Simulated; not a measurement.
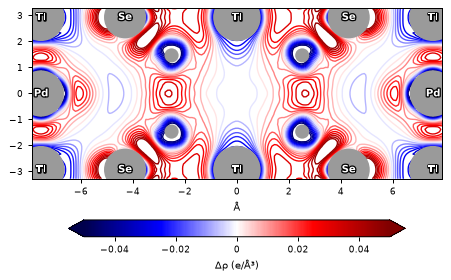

Figure. Tl₂Pd₃Se₂. Deformation density (self-consistent density less superposed neutral spherical atoms): a map on the (11̄0) plane of the conventional cell, with grey discs over the atomic cores. Cores are masked to 0.9 Å (Tl), 0.9 Å (Pd) and 0.8 Å (Se).

Space group R-3m. The cell comes from a database of computed structures, not from a measurement.

Level of theory: DFT r2SCAN, scalar-relativistic, plane waves, PAW.

In a PAW calculation such maps are meaningful between the atoms, not at the nuclei.

What does the deformation density say about the bonding?

Pd–Se (2.46 Å): Δρ is +0.07 e/Å³ at the midpoint, with a peak of 0.09 e/Å³ 1.1 Å from Se: a build-up of bond charge (this contact isn't in the plane drawn). Pd–Pd (2.93 Å): Δρ is +0.03 e/Å³ at the midpoint (this contact isn't in the plane drawn). Pd–Tl (2.93 Å): Δρ is +0.03 e/Å³ at the midpoint. Se–Tl (3.24 Å): Δρ is about zero at the midpoint, so little or no bond charge builds up halfway. Over the whole cell, outside the masked cores, the largest gain, 0.09 e/Å³, lies 1.1 Å from a selenium nucleus and 1.4 Å from a palladium one, and the largest loss lies at the edge of the masked core of Pd. The rearranged charge, half the integral of |Δρ|, is about 0.24 e an atom. Bader charges: Tl +0.48, Pd −0.05 and Se −0.41 e.

Timing: the run behind this (7 atoms in its input) took 90 s of wall time on 2 threads of Arm Neoverse N1. Launch command: `dft run input.yaml --threads 2 --pin off --max-ram 4096MiB --backend cpu --events-out ev --progress --plain --runs-dir out`. The host was shared, so the time is rough. The program was a development build.
